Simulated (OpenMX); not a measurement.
```
CELL_PARAMETERS angstrom
-0.82620 2.54427 0.00000
2.75326 0.00000 0.00000
-1.01351 -1.20494 -2.26860
ATOMIC_POSITIONS crystal
Mo 0.50000 0.00000 0.50000
```

Space group P-1; a structure from a database of computed crystals, not necessarily the ambient phase; changed on purpose from its base cell (cell strained at random at fixed volume).

Computed with Kohn-Sham DFT of a periodic cell, PBE, OpenMX 2013 PBE set in OpenMX.

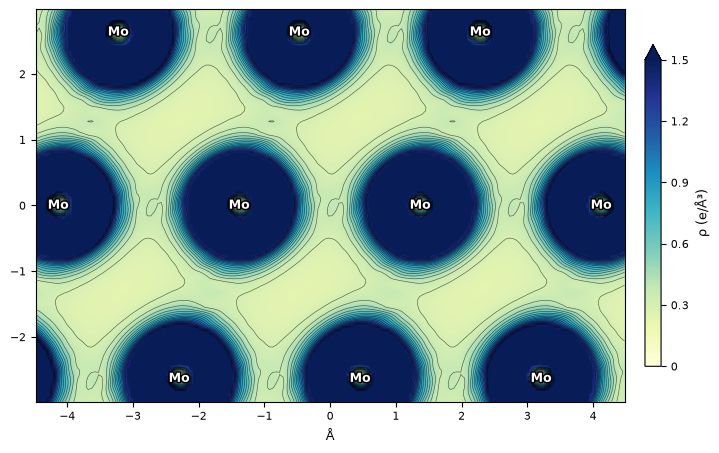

Mo. Valence charge density (pseudo) on the (101̄) plane of the conventional cell.

Describe what can be read from this map.

Answer. Atoms in the plane: Mo. Mo–Mo (2.75 Å): ρ at the midpoint is about 0.39 e/Å³. Between the atoms the lowest density in this plane is 0.24 e/Å³.

The PBE single point behind this took 88 s of wall time on one thread of Arm Neoverse V2. The host was shared with other jobs.
